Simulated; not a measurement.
# GaBPH (singlet): correlated methods under varied settings at a displaced geometry (v2)

What do other methods, bases and active spaces give for GaBPH (singlet) at this geometry, and how long do they take?

Computed with an electronic-structure code, Gaussian basis. Level: the settings change from run to run.

## 1. The system

The geometry is a PBE0/def2-TZVP stationary point (not a proven minimum) with its atoms shifted at random (size 0.100 Å). No spin-orbit coupling is included. The filled d shell of Ga may be among the frozen orbitals whatever the setting's name suggests; the logs give the count.

4 atoms, charge 0, spin multiplicity 1.

Atoms are counted from 1 here; the program's logs count them from 0.

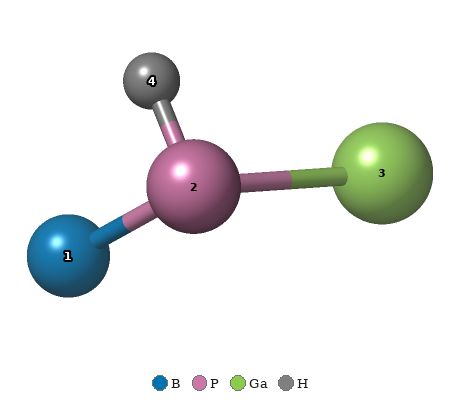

The structure; boron blue, phosphorus pink, gallium green, hydrogen grey; atoms are numbered from 1 in the order of the file.

## 2. CCSD on RHF/cc-pVDZ

in.yaml reads:

```yaml
crystal:
  periodic: [false, false, false]
  atoms:
    - {symbol: B, position_ang: [0.111364, -1.155810, 2.254588]}
    - {symbol: P, position_ang: [0.003379, 0.544017, 1.408015]}
    - {symbol: Ga, position_ang: [-0.000522, -0.066804, -0.996403]}
    - {symbol: H, position_ang: [-1.262213, 0.300558, 1.474620]}
basis:
  gaussian: {orbitals: cc-pVDZ, fitting: {mean_field: def2-universal-jkfit}}
magnetization: {spin_polarized: false}
correlation: {method: ccsd, electrons: outside_noble_gas}
```

Launch:

```bash
$ dft run in.yaml --threads 1 --pin off --events-out ev --progress --plain --max-ram 2393MiB
```

The program printed, shortened:

```text
Functional definition: HF
  name "HF"
  cite "Fock, Z. Phys. 61, 126 (1930) doi:10.1007/BF01340294"
  parent pbe
[...]
487 factors; integrals over basis functions are off by at most 2.9e-1 eV
[...]
mean field -62289.76503333 eV, -2289.1066434556 hartree, gradient 2.1e-6 eV, S^2 0.000000; 5 other end points of the search recorded, 0 dependent functions left out; unrestricted orbitals would lower it
20 core orbitals not correlated: weight in the atoms' cores, before any rotation towards them, 0.999 or more for the frozen orbitals, at most 0.001 for the correlated occupied ones
reference -62289.76503333 eV, -2289.1066434556 hartree; 6, 6 occupied and 38, 38 virtual orbitals, 487 factors
second order -6.08340757 eV of doubles, -0.00000000 eV of singles
cycle   1  -6.83767927 eV  change   -7.5e-1 eV  update   1.1e-1
[...]
cycle  14  -7.31650349 eV  change   -4.5e-6 eV  update   5.5e-6
Total energy: -62297.08153682 eV, -2289.3755199996 hartree
```

It took 2.4 s on 1 thread of Arm Neoverse V1, shared host.

From the report: correlation -7.3165 eV; T1 0.026; largest double amplitude 0.08.

## 3. MP2 on UHF/cc-pVDZ

Edit in.yaml of step 2 so:

```diff
@@ -8,4 +8,6 @@
 basis:
-  gaussian: {orbitals: cc-pVDZ, fitting: {mean_field: def2-universal-jkfit}}
-magnetization: {spin_polarized: false}
-correlation: {method: ccsd, electrons: outside_noble_gas}
+  gaussian: {orbitals: cc-pVDZ}
+magnetization: {spin_polarized: true, initial_magnetization: 0}
+hamiltonian: {pseudopotentials: {relativity: none}}
+correlation: {method: mp2, electrons: outside_noble_gas}
+output: {forces: true}
```

Launched as before.

The program printed, shortened:

```text
Functional definition: HF
  name "HF"
  cite "Fock, Z. Phys. 61, 126 (1930) doi:10.1007/BF01340294"
  parent pbe
[...]
693 factors; integrals over basis functions are off by at most 8.3e-4 eV
[...]
mean field -62289.88384892 eV, -2289.1110098481 hartree, gradient 2.6e-6 eV, S^2 0.418408; 8 other end points of the search recorded, 0 dependent functions left out
20 core orbitals not correlated: weight in the atoms' cores, before any rotation towards them, 0.999 or more for the frozen orbitals, at most 0.001 for the correlated occupied ones
reference -62289.88384892 eV, -2289.1110098481 hartree; 6, 6 occupied and 38, 38 virtual orbitals, 693 factors
second order -5.78870872 eV of doubles, -0.00000000 eV of singles
[...]
Total energy: -62295.67255764 eV, -2289.3237409698 hartree
Atom 0 at     0.111364    -1.155810     2.254588 Å, force     0.080439    -0.152655     0.040471 eV/Å
Atom 1 at     0.003379     0.544017     1.408015 Å, force     4.228600     0.951647    -0.068813 eV/Å
Atom 2 at    -0.000522    -0.066804    -0.996403 Å, force     0.011172    -0.068539    -0.170416 eV/Å
Atom 3 at    -1.262213     0.300558     1.474620 Å, force    -4.320211    -0.730453     0.198757 eV/Å
Dipole moment:    -0.065626     0.307431    -0.785710 e Å
```

Run time: 7 s. Hardware: 1 thread of Arm Neoverse V1, shared host.

From the report: ⟨S²⟩ of the determinant 0.418 (pure singlet: 0.00).

## 4. BCCD(T) on UHF/6-31G*

Edit in.yaml of step 3 so:

```diff
@@ -8,6 +8,6 @@
 basis:
-  gaussian: {orbitals: cc-pVDZ}
+  gaussian: {orbitals: "6-31G*"}
 magnetization: {spin_polarized: true, initial_magnetization: 0}
-hamiltonian: {pseudopotentials: {relativity: none}}
-correlation: {method: mp2, electrons: outside_noble_gas}
-output: {forces: true}
+correlation: {method: bccd_t, electrons: outside_noble_gas}
+accuracy: high
+scf: {lower_state_search: off}
```

Same command.

The program printed, shortened:

```text
Functional definition: HF
  name "HF"
  cite "Fock, Z. Phys. 61, 126 (1930) doi:10.1007/BF01340294"
  parent pbe
[...]
1334 factors; integrals over basis functions are off by at most 4.8e-9 eV
[...]
mean field -62282.26475022 eV, -2288.8310131352 hartree, gradient 7.8e-8 eV, S^2 0.000000; 0 other end points of the search recorded, 0 dependent functions left out
20 core orbitals not correlated: weight in the atoms' cores, before any rotation towards them, 0.999 or more for the frozen orbitals, at most 0.001 for the correlated occupied ones
reference -62282.26475022 eV, -2288.8310131352 hartree; 6, 6 occupied and 45, 45 virtual orbitals, 1334 factors
second order -5.59756491 eV of doubles, -0.00000000 eV of singles
cycle   1  -6.35494221 eV  change   -7.6e-1 eV  update   1.1e-1
[...]
cycle  29  -6.80121146 eV  change   3.2e-10 eV  update   1.3e-9
perturbative correction -0.32724000 eV, -0.0120258483 hartree
Total energy: -62289.39320169 eV, -2289.0929788948 hartree
Checks for a lower state left out: stability, starts, cluster_reference, orbital_swaps, neighbouring_geometries, increment
```

Wall time 10 s (1 thread of Arm Neoverse V1, shared host); peak memory 0.41 GiB.

From the report: ⟨S²⟩ of the determinant 0.000 (pure singlet: 0.00); correlation -7.1285 eV; largest double amplitude 0.07.

## 5. MP2 on UHF/cc-pVDZ

Edit in.yaml of step 4 so:

```diff
@@ -8,6 +8,6 @@
 basis:
-  gaussian: {orbitals: "6-31G*"}
+  gaussian: {orbitals: cc-pVDZ}
 magnetization: {spin_polarized: true, initial_magnetization: 0}
-correlation: {method: bccd_t, electrons: outside_noble_gas}
+hamiltonian: {pseudopotentials: {relativity: scalar}}
+correlation: {method: mp2, electrons: valence}
 accuracy: high
-scf: {lower_state_search: off}
```

Launched as before.

The program printed, shortened:

```text
Functional definition: HF
  name "HF"
  cite "Fock, Z. Phys. 61, 126 (1930) doi:10.1007/BF01340294"
  parent pbe
[...]
1391 factors; integrals over basis functions are off by at most 4.4e-9 eV
[...]
mean field -62719.10225766 eV, -2304.8844954345 hartree, gradient 2.1e-8 eV, S^2 0.414349; 8 other end points of the search recorded, 0 dependent functions left out
15 core orbitals not correlated: weight in the atoms' cores, before any rotation towards them, 1.000 or more for the frozen orbitals, at most 0.000 for the correlated occupied ones
reference -62719.10225766 eV, -2304.8844954345 hartree; 11, 11 occupied and 38, 38 virtual orbitals, 1391 factors
second order -6.26118534 eV of doubles, -0.00000000 eV of singles
Total energy: -62725.36344299 eV, -2305.1145897516 hartree
Relativity: scalar
```

Wall time 7.5 s (1 thread of Arm Neoverse V1, shared host).

From the report: ⟨S²⟩ of the determinant 0.414 (pure singlet: 0.00).

## 6. CISD/def2-mTZVP

in.yaml reads:

```yaml
crystal:
  periodic: [false, false, false]
  atoms:
    - {symbol: B, position_ang: [0.111364, -1.155810, 2.254588]}
    - {symbol: P, position_ang: [0.003379, 0.544017, 1.408015]}
    - {symbol: Ga, position_ang: [-0.000522, -0.066804, -0.996403]}
    - {symbol: H, position_ang: [-1.262213, 0.300558, 1.474620]}
basis:
  gaussian: {orbitals: def2-mTZVP}
correlation: {active_space: {ras: {orbitals: [6, 0, 54], electrons: 12, max_holes: 2, max_particles: 2}, fixed_orbitals: true}}
accuracy: high
```

Same command.

The program printed:

```text
Functional definition: HF
  name "HF"
  cite "Fock, Z. Phys. 61, 126 (1930) doi:10.1007/BF01340294"
  parent pbe
  exchange = exact_x
  correlation = 0
1486 factors; integrals over basis functions are off by at most 4.5e-9 eV
mean field evaluation 1: about -62289.2208 eV, gradient 1.5e1 eV
mean field evaluation 2: about -62289.2273 eV, gradient 1.5e1 eV
mean field evaluation 4: about -62290.5430 eV, gradient 2.6e0 eV
mean field evaluation 8: about -62290.6223 eV, gradient 1.8e-1 eV
mean field evaluation 16: about -62290.6229 eV, gradient 2.7e-8 eV
mean field evaluation 32: about -62290.6243 eV, gradient 1.2e-3 eV
mean field -62290.62290389 eV, -2289.1381696174 hartree, gradient 2.7e-8 eV, S^2 0.000000; 2 other end points of the search recorded, 0 dependent functions left out
reference -62290.62290389 eV, -2289.1381696174 hartree; 26, 26 occupied and 54, 54 virtual orbitals, 1486 factors
state -62296.75055518 eV, -2289.3633566488 hartree
Total energy: -62296.75055518 eV, -2289.3633566488 hartree
```

It took 6.5 s on 1 thread of Arm Neoverse V1, shared host.

From the report: 148,555 determinants.

## 7. MRCISD+Q(4,2)/STO-3G

Edit in.yaml of step 6 so:

```diff
@@ -8,4 +8,3 @@
 basis:
-  gaussian: {orbitals: def2-mTZVP}
-correlation: {active_space: {ras: {orbitals: [6, 0, 54], electrons: 12, max_holes: 2, max_particles: 2}, fixed_orbitals: true}}
-accuracy: high
+  gaussian: {orbitals: STO-3G, fitting: {mean_field: def2-universal-jkfit}}
+correlation: {method: fic_mrcisd_q, electrons: outside_noble_gas, active_space: {window: {electrons: 4, orbitals: 2}}}
```

The command is unchanged.

The program printed, shortened:

```text
Functional definition: HF
  name "HF"
  cite "Fock, Z. Phys. 61, 126 (1930) doi:10.1007/BF01340294"
  parent pbe
[...]
487 factors; integrals over basis functions are off by at most 1.6e-2 eV
[...]
mean field -61566.31846611 eV, -2262.5204724801 hartree, gradient 2.1e-6 eV, S^2 0.000000; 12 other end points of the search recorded, 0 dependent functions left out; unrestricted orbitals would lower it
reference -61566.31846611 eV, -2262.5204724801 hartree; 26, 26 occupied and 7, 7 virtual orbitals, 487 factors
state -61566.31846611 eV, -2262.5204724801 hartree
contracted CI cycle   1: correlation 0.00000000 eV, 0.0000000000 hartree, residual 9.65e0 eV
contracted CI cycle   2: correlation -2.86148274 eV, -0.1051575510 hartree, residual 2.61e0 eV
contracted CI cycle   3: correlation -3.10622890 eV, -0.1141518065 hartree, residual 1.02e0 eV
contracted CI cycle   4: correlation -3.14608434 eV, -0.1156164668 hartree, residual 4.12e-1 eV
contracted CI cycle   5: correlation -3.15401717 eV, -0.1159079931 hartree, residual 1.97e-1 eV
contracted CI cycle   6: correlation -3.15569397 eV, -0.1159696144 hartree, residual 9.53e-2 eV
contracted CI cycle   7: correlation -3.15607034 eV, -0.1159834456 hartree, residual 4.75e-2 eV
contracted CI cycle   8: correlation -3.15619828 eV, -0.1159881473 hartree, residual 3.18e-2 eV
contracted CI cycle   9: correlation -3.15624239 eV, -0.1159897684 hartree, residual 1.62e-2 eV
contracted CI cycle  10: correlation -3.15625207 eV, -0.1159901242 hartree, residual 5.78e-3 eV
contracted CI cycle  11: correlation -3.15625327 eV, -0.1159901685 hartree, residual 2.37e-3 eV
contracted CI cycle  12: correlation -3.15625350 eV, -0.1159901767 hartree, residual 1.07e-3 eV
contracted CI cycle  13: correlation -3.15625355 eV, -0.1159901785 hartree, residual 4.86e-4 eV
state -61566.31846611 eV, -2262.5204724801 hartree; corrected -61569.92300838 eV, -2262.6529369654 hartree
WARN: 2 active orbitals are nearly empty or full. The corrections depend on them more than the energy does, and are more stable in an active space without them
Total energy: -61569.92300838 eV, -2262.6529369654 hartree
```

Run time: 4.7 s. Hardware: 1 thread of Arm Neoverse V1, shared host.

From the report: 1 determinant; active occupations 2.00, 2.00. The report marks this result as in doubt.

## 8. BCCD(T)/6-31G

in.yaml reads:

```yaml
crystal:
  periodic: [false, false, false]
  atoms:
    - {symbol: B, position_ang: [0.111364, -1.155810, 2.254588]}
    - {symbol: P, position_ang: [0.003379, 0.544017, 1.408015]}
    - {symbol: Ga, position_ang: [-0.000522, -0.066804, -0.996403]}
    - {symbol: H, position_ang: [-1.262213, 0.300558, 1.474620]}
basis:
  gaussian: {orbitals: 6-31G}
magnetization: {spin_polarized: true, initial_magnetization: 0}
hamiltonian: {xc: {name: PBE0}}
correlation: {method: bccd_t, electrons: outside_noble_gas}
scf: {omitted_lower_state_checks: [cluster_reference]}
output: {forces: true}
```

The command is unchanged.

The program printed, shortened:

```text
Functional definition: PBE0
  name "PBE0"
  cite "Adamo & Barone, J. Chem. Phys. 110, 6158 (1999) doi:10.1063/1.478522"
  cite "Perdew, Burke & Ernzerhof, Phys. Rev. Lett. 77, 3865 (1996) doi:10.1103/PhysRevLett.77.3865"
  parent pbe
[...]
548 factors; integrals over basis functions are off by at most 4.1e-4 eV
[...]
mean field -62333.22858383 eV, -2290.7038994757 hartree, gradient 9.5e-6 eV, S^2 0.041840; 6 other end points of the search recorded, 0 dependent functions left out
20 core orbitals not correlated: weight in the atoms' cores, before any rotation towards them, 0.996 or more for the frozen orbitals, at most 0.002 for the correlated occupied ones
reference -62279.27430929 eV, -2288.7211164581 hartree; 6, 6 occupied and 27, 27 virtual orbitals, 548 factors
second order -3.70732855 eV of doubles, -0.23535114 eV of singles
cycle   1  -4.29399838 eV  change   -3.6e-1 eV  update   1.1e-1
[...]
cycle  28  -4.74669487 eV  change   -1.5e-8 eV  update   6.7e-8
perturbative correction -0.18234194 eV, -0.0067009427 hartree
[...]
Total energy: -62284.20334610 eV, -2288.9022552198 hartree
Atom 0 at     0.111364    -1.155810     2.254588 Å, force     0.351048    -1.164865     0.783330 eV/Å
Atom 1 at     0.003379     0.544017     1.408015 Å, force     4.475969     1.727403    -0.307354 eV/Å
Atom 2 at    -0.000522    -0.066804    -0.996403 Å, force     0.123608    -0.042089    -0.805848 eV/Å
Atom 3 at    -1.262213     0.300558     1.474620 Å, force    -4.950625    -0.520449     0.329872 eV/Å
Dipole moment:    -0.082756     0.060501    -0.711321 e Å
Checks for a lower state left out: cluster_reference
```

It took 18 s on 1 thread of Arm Neoverse V1, shared host.

From the report: ⟨S²⟩ of the determinant 0.042 (pure singlet: 0.00); correlation -4.9290 eV; largest double amplitude 0.08.

## 9. HF/cc-pVDZ

in.yaml reads:

```yaml
crystal:
  periodic: [false, false, false]
  atoms:
    - {symbol: B, position_ang: [0.111364, -1.155810, 2.254588]}
    - {symbol: P, position_ang: [0.003379, 0.544017, 1.408015]}
    - {symbol: Ga, position_ang: [-0.000522, -0.066804, -0.996403]}
    - {symbol: H, position_ang: [-1.262213, 0.300558, 1.474620]}
basis:
  gaussian: {orbitals: cc-pVDZ, point_charges: [{charge: 1.00, position_ang: [3.402, 0.638, 0.027]}]}
magnetization: {spin_polarized: true, initial_magnetization: 0}
hamiltonian: {xc: hf}
output: {orbitals: {seedname: orbitals}}
```

Launched as before.

The program printed, shortened:

```text
Functional definition: HF
  name "HF"
  cite "Fock, Z. Phys. 61, 126 (1930) doi:10.1007/BF01340294"
  parent pbe
[...]
693 factors; integrals over basis functions are off by at most 8.3e-4 eV
[...]
mean field -62289.75913668 eV, -2289.1064267579 hartree, gradient 8.2e-6 eV, S^2 0.554177; 9 other end points of the search recorded, 0 dependent functions left out
reference -62289.75913668 eV, -2289.1064267579 hartree; 26, 26 occupied and 38, 38 virtual orbitals, 693 factors
Total energy: -62289.75913668 eV, -2289.1064267579 hartree
```

Run time: 10 s. Hardware: 1 thread of Arm Neoverse V1, shared host.

From the report: ⟨S²⟩ of the determinant 0.554 (pure singlet: 0.00). The determinant is far from a pure spin state, so its energy mixes those of several spin states (harmless only where they are near-degenerate, as at dissociation).

## 10. CCSD(T)/cc-pVDZ

Edit in.yaml of step 9 so:

```diff
@@ -8,5 +8,6 @@
 basis:
-  gaussian: {orbitals: cc-pVDZ, point_charges: [{charge: 1.00, position_ang: [3.402, 0.638, 0.027]}]}
+  gaussian: {orbitals: cc-pVDZ}
 magnetization: {spin_polarized: true, initial_magnetization: 0}
-hamiltonian: {xc: hf}
-output: {orbitals: {seedname: orbitals}}
+hamiltonian: {xc: {name: PBE0}}
+correlation: {method: ccsd_t, electrons: valence}
+scf: {lower_state_search: off}
```

Launched as before.

The program printed, shortened:

```text
Functional definition: PBE0
  name "PBE0"
  cite "Adamo & Barone, J. Chem. Phys. 110, 6158 (1999) doi:10.1063/1.478522"
  cite "Perdew, Burke & Ernzerhof, Phys. Rev. Lett. 77, 3865 (1996) doi:10.1103/PhysRevLett.77.3865"
  parent pbe
[...]
693 factors; integrals over basis functions are off by at most 8.3e-4 eV
[...]
mean field -62343.47745367 eV, -2291.0805384954 hartree, gradient 6.5e-6 eV, S^2 0.000000; 0 other end points of the search recorded, 0 dependent functions left out
15 core orbitals not correlated: weight in the atoms' cores, before any rotation towards them, 1.000 or more for the frozen orbitals, at most 0.000 for the correlated occupied ones
reference -62289.20212820 eV, -2289.0859570738 hartree; 11, 11 occupied and 38, 38 virtual orbitals, 693 factors
second order -7.11799720 eV of doubles, -0.37225222 eV of singles
cycle   1  -7.77541368 eV  change   -3.0e-1 eV  update   1.1e-1
[...]
cycle  12  -8.26872063 eV  change    1.0e-5 eV  update   1.5e-5
perturbative correction -0.41058569 eV, -0.0150887457 hartree
Total energy: -62297.88143452 eV, -2289.4049156978 hartree
Checks for a lower state left out: stability, starts, cluster_reference, orbital_swaps, neighbouring_geometries, increment
```

It took 6.5 s on 1 thread of Arm Neoverse V1, shared host.

From the report: ⟨S²⟩ of the determinant 0.000 (pure singlet: 0.00); correlation -8.6793 eV; T1 0.016; largest double amplitude 0.08. The orbitals are Kohn-Sham ones, so correlation energy and T1 don't compare with those on Hartree-Fock orbitals.

## 11. All runs side by side

Where basis and cores are those of an earlier RCCSDT(Q)/cc-pVDZ run (-62297.4703 eV), and the state is the same kind, the miss against it is given. † marks a result that the program doubts.

```csv
level,correlated,functions,energy (eV),from RCCSDT(Q) (meV),time
CCSD on RHF/cc-pVDZ,outside noble gas,64,-62297.0815,388.8,2.4 s
MP2 on UHF/cc-pVDZ,outside noble gas,64,-62295.6726,,7 s
BCCD(T) on UHF/6-31G*,outside noble gas,71,-62289.3932,,10 s
MP2 on UHF/cc-pVDZ (relativity set),valence,64,-62725.3634,,7.5 s
CISD/def2-mTZVP,outside noble gas,80,-62296.7506,,6.5 s
"MRCISD+Q(4,2)/STO-3G †",outside noble gas,33,-61569.9230,,4.7 s
BCCD(T)/6-31G (on PBE0 orbitals),outside noble gas,53,-62284.2033,,18 s
HF/cc-pVDZ (beside a point charge),,64,-62289.7591,,10 s
CCSD(T)/cc-pVDZ (on PBE0 orbitals),valence,64,-62297.8814,,6.5 s
```

## 12. Outcome

| quantity | value |
| --- | --- |
| runs | 9 |
| quickest | CCSD on RHF/cc-pVDZ, 2.4 s |
| slowest | BCCD(T)/6-31G (on PBE0 orbitals), 18 s |

Total energies in different bases, with other cores or another treatment of relativity can't be set against each other. BCCD(T)/6-31G (on PBE0 orbitals) took 7 times as long as CCSD on RHF/cc-pVDZ; the jobs differ in more than the method.
